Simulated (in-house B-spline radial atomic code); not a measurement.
# Pd³¹⁺: ionisation energy by several methods

Which functional gets the ionisation energy of Pd³¹⁺ right? Each run solves Pd³¹⁺ and then the next ion ([Ne] 3s2 3p2).

Method: scalar-relativistic (X2C), several functionals, spin-polarised, exact exchange averaged over the configuration; spherical all-electron atom at the radial basis limit. Code: in-house B-spline radial atomic code version 1.

### Step 1. The atom as given

- element: palladium (Z = 46)
- charge: +31
- electrons: 15
- configuration: [Ne] 3s2 3p3
- nucleus: Fermi, rms radius 4.532 fm

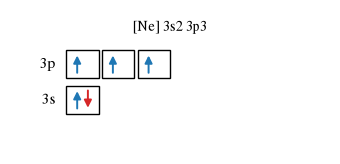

Outer shells as boxes.

Where spins are not typed, each open shell is filled with up spins first.

### Step 2. CAM-B3LYP

Input settings:

```ini
Z = 46
electrons = 15.0
configuration = [Ne] 3s2 3p3
hamiltonian = x2c
method = camb3lyp
spin_polarised = True
nucleus = fermi
rms_radius = 4.5318
mass_number = 106
atomic_mass = 105.903480287
speed_of_light = 137.035999084
exact_exchange = averaged over the configuration
```

Run with:

```
> python run_scf.py task.json out
```

The settings of every run stand in task.json; they run in order.

Results of the run (chosen fields of its result record, rounded):

```text
status: converged
scf [iteration, energy, orbital gradient]:
  - [1, -4288.03836809, 5.72]
  - [2, -4317.51753543, 0.486]
  - [3, -4317.74810769, 0.219]
  - [4, -4317.79542099, 0.0986]
  - [5, -4317.80745534, 0.00957]
  - [6, -4317.80757036, 1.72e-05]
  - [7, -4317.80757036, 3.19e-07]
energy [hartree]: {"total": -4317.80757036, "kinetic": 4539.5988041, "nuclear": -9442.97644756, "coulomb": 678.25052265, "exact_exchange": -18.6920546046, "xc": -73.9883949454}
orbitals [hartree, bohr; first row names the columns]:
  - ["name", "occ", "eps", "<r>", "<r^2>", "<1/r>", "r_max"]
  - ["1s up", 1.0, -950.06993, 0.031309, 0.0013351, 50.12, 0.020017]
  - ["1s down", 1.0, -949.81442, 0.031302, 0.0013346, 50.129, 0.020014]
  - ["2s up", 1.0, -188.94943, 0.13607, 0.021835, 11.452, 0.11601]
  - ["2s down", 1.0, -188.76176, 0.13595, 0.021786, 11.456, 0.11603]
  - ["2p up", 3.0, -176.03982, 0.11854, 0.017104, 10.747, 0.092439]
  - ["2p down", 3.0, -175.75036, 0.11857, 0.017105, 10.741, 0.092559]
  - ["3s up", 1.0, -72.163389, 0.33567, 0.12822, 4.5137, 0.31705]
  - ["3s down", 1.0, -71.24648, 0.33671, 0.12904, 4.4939, 0.31731]
  - ["3p up", 3.0, -67.970901, 0.32605, 0.12256, 4.2838, 0.30534]
sum_r [bohr^k]: {"-1": 209.4792, "1": 2.696466, "2": 0.7738768}
radius_at_0.001 [bohr]: 0.9167
radius_enclosing_fraction [bohr]: {"0.5": 0.1339, "0.9": 0.3875, "0.99": 0.5749}
slater [hartree]:
  F0(3s up,3s up): 2.673
  F0(3s up,3s down): 2.669
  F0(3s up,3p up): 2.7101
  G1(3s up,3p up): 1.7509
  F0(3s down,3s down): 2.6649
  F0(3s down,3p up): 2.7058
  F0(3p up,3p up): 2.7568
  F2(3p up,3p up): 1.3864
ionisation_energy [hartree]: 68.9019285
```

It took 0.58 s on 1 thread, shared host.

The run also solves the next ion with the same method; the record keeps the difference, ionisation_energy. radius_at_0.001 is where the density falls to 0.001 electrons per bohr³.

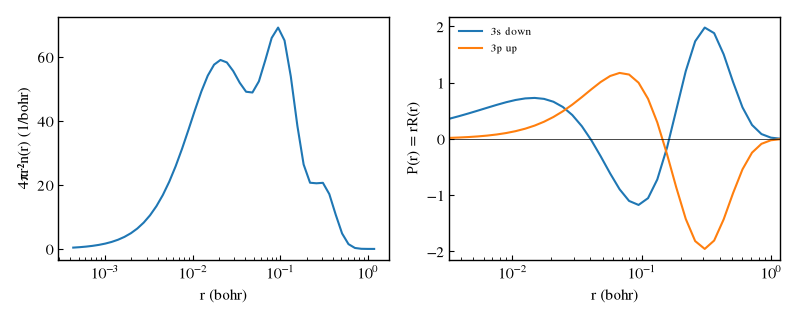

Radial density (left) and the radial functions of 3s down, 3p up (right).

Clear maxima of the radial density (full grid of the record): 0.021, 0.095 bohr.

### Step 3. ωB97X

Changes to the settings of step 2:

```diff
@@ -4,3 +4,3 @@
 hamiltonian = x2c
-method = camb3lyp
+method = wb97x
 spin_polarised = True
```

Main fields:

```text
status: converged
scf [iteration, energy, orbital gradient]:
  - [1, -4288.29589599, 5.72]
  - [2, -4317.79794314, 0.476]
  - [3, -4318.02009065, 0.214]
  - [4, -4318.06584916, 0.0968]
  - [5, -4318.07756117, 0.00931]
  - [6, -4318.07766829, 5.6e-05]
  - [7, -4318.07766829, 2.73e-06]
  - [8, -4318.07766829, 9.19e-07]
  - [9, -4318.07766829, 8.77e-07]
  - [10, -4318.07766829, 8.93e-07]
  - [11, -4318.07766829, 8.97e-07]
  - [12, -4318.07766829, 8.99e-07]
  - [13, -4318.07766829, 9e-07]
  - [14, -4318.07766829, 9.01e-07]
  - [15, -4318.07766829, 1.3e-06]
  - [16, -4318.07766829, 6.24e-07]
  - [17, -4318.07766829, 6.93e-07]
  - [18, -4318.07766829, 5.1e-07]
  - [19, -4318.07766829, 5.06e-07]
  - [20, -4318.07766829, 4.81e-07]
  - [21, -4318.07766829, 6.91e-07]
  - [22, -4318.07766829, 6.85e-07]
  - [23, -4318.07766829, 5.73e-07]
  - [24, -4318.07766829, 5.6e-07]
  - [25, -4318.07766829, 5.07e-07]
  - [26, -4318.07766829, 2.05e-07]
energy [hartree]: {"total": -4318.07766829, "kinetic": 4540.07712274, "nuclear": -9443.54327524, "coulomb": 678.355400678, "exact_exchange": -16.5877730337, "xc": -76.3791434268}
orbitals [hartree, bohr; first row names the columns]:
  - ["name", "occ", "eps", "<r>"]
  - ["1s up", 1.0, -949.62736, 0.031307]
  - ["1s down", 1.0, -949.38962, 0.031301]
  - ["2s up", 1.0, -188.83781, 0.13605]
  - ["2s down", 1.0, -188.68517, 0.13594]
  - ["2p up", 3.0, -175.93821, 0.11854]
  - ["2p down", 3.0, -175.67521, 0.11857]
  - ["3s up", 1.0, -72.185406, 0.3353]
  - ["3s down", 1.0, -71.303669, 0.33649]
  - ["3p up", 3.0, -67.994913, 0.32571]
sum_r [bohr^k]: {"-1": 209.4929, "1": 2.694854, "2": 0.7722875}
ionisation_energy [hartree]: 68.9107064
```

Run time: 1.1 s. Hardware: 1 thread, shared host.

### Step 4. BHandHLYP

Changes to the settings of step 3:

```diff
@@ -4,3 +4,3 @@
 hamiltonian = x2c
-method = wb97x
+method = bhandhlyp
 spin_polarised = True
```

Main fields:

```text
status: converged
scf [iteration, energy, orbital gradient]:
  - [1, -4287.91510895, 5.72]
  - [2, -4317.48644852, 0.422]
  - [3, -4317.6515156, 0.193]
  - [4, -4317.6864408, 0.0885]
  - [5, -4317.69572911, 0.00726]
  - [6, -4317.69579149, 2.22e-05]
  - [7, -4317.6957915, 4.77e-07]
  - [8, -4317.6957915, 7.95e-09]
energy [hartree]: {"total": -4317.6957915, "kinetic": 4539.24929746, "nuclear": -9442.5922759, "coulomb": 678.218216423, "exact_exchange": -45.8202990377, "xc": -46.7507304368}
orbitals [hartree, bohr; first row names the columns]:
  - ["name", "occ", "eps", "<r>"]
  - ["1s up", 1.0, -953.96263, 0.031306]
  - ["1s down", 1.0, -953.63907, 0.031297]
  - ["2s up", 1.0, -190.33714, 0.13593]
  - ["2s down", 1.0, -190.11638, 0.13578]
  - ["2p up", 3.0, -177.1661, 0.11843]
  - ["2p down", 3.0, -176.78505, 0.11855]
  - ["3s up", 1.0, -72.674703, 0.33561]
  - ["3s down", 1.0, -71.44847, 0.33701]
  - ["3p up", 3.0, -68.282807, 0.32633]
sum_r [bohr^k]: {"-1": 209.4694, "1": 2.696882, "2": 0.7742174}
ionisation_energy [hartree]: 68.9025983
```

Run time: 0.24 s. Hardware: 1 thread, shared host.

### Step 5. The ladder

| method | rung | total energy (hartree) | ΔSCF (eV) | −ε highest (eV) | ΔSCF less tabulated (eV) |
| --- | --- | --- | --- | --- | --- |
| BHandHLYP | global hybrid | -4317.6958 | 1874.94 | 1858.07 (3p up) | +5.94 |
| CAM-B3LYP | range-separated hybrid | -4317.8076 | 1874.92 | 1849.58 (3p up) | +5.92 |
| ωB97X | range-separated hybrid | -4318.0777 | 1875.16 | 1850.24 (3p up) | +6.16 |

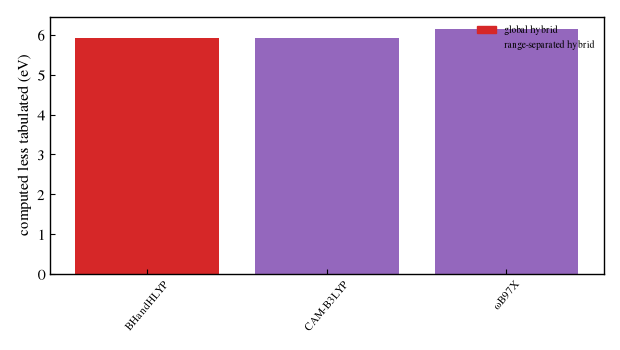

Error of each method against the tabulated value; one colour a rung.

**Reading.** The tabulated ionisation energy is 1869 ± 7 eV (semi-empirical; NIST Atomic Spectra Database). CAM-B3LYP comes nearest (+5.92 eV) and ωB97X is farthest (+6.16 eV, 0.33 %). The table's own uncertainty is as large as these misses, so the order means little. All methods miss on the same side by much the same amount, which points to something that they share, not to the functionals. Spin-orbit coupling is left out. Open shells are averaged spherically here, while tables refer to the lowest levels.

Cost against accuracy (CPU time on one thread of a shared host; * marks runs that also wrote radial tables):

| method | CPU time | miss (eV) |
| --- | --- | --- |
| BHandHLYP | 0.23 s | +5.94 |
| CAM-B3LYP* | 0.55 s | +5.92 |
| ωB97X | 1.1 s | +6.16 |
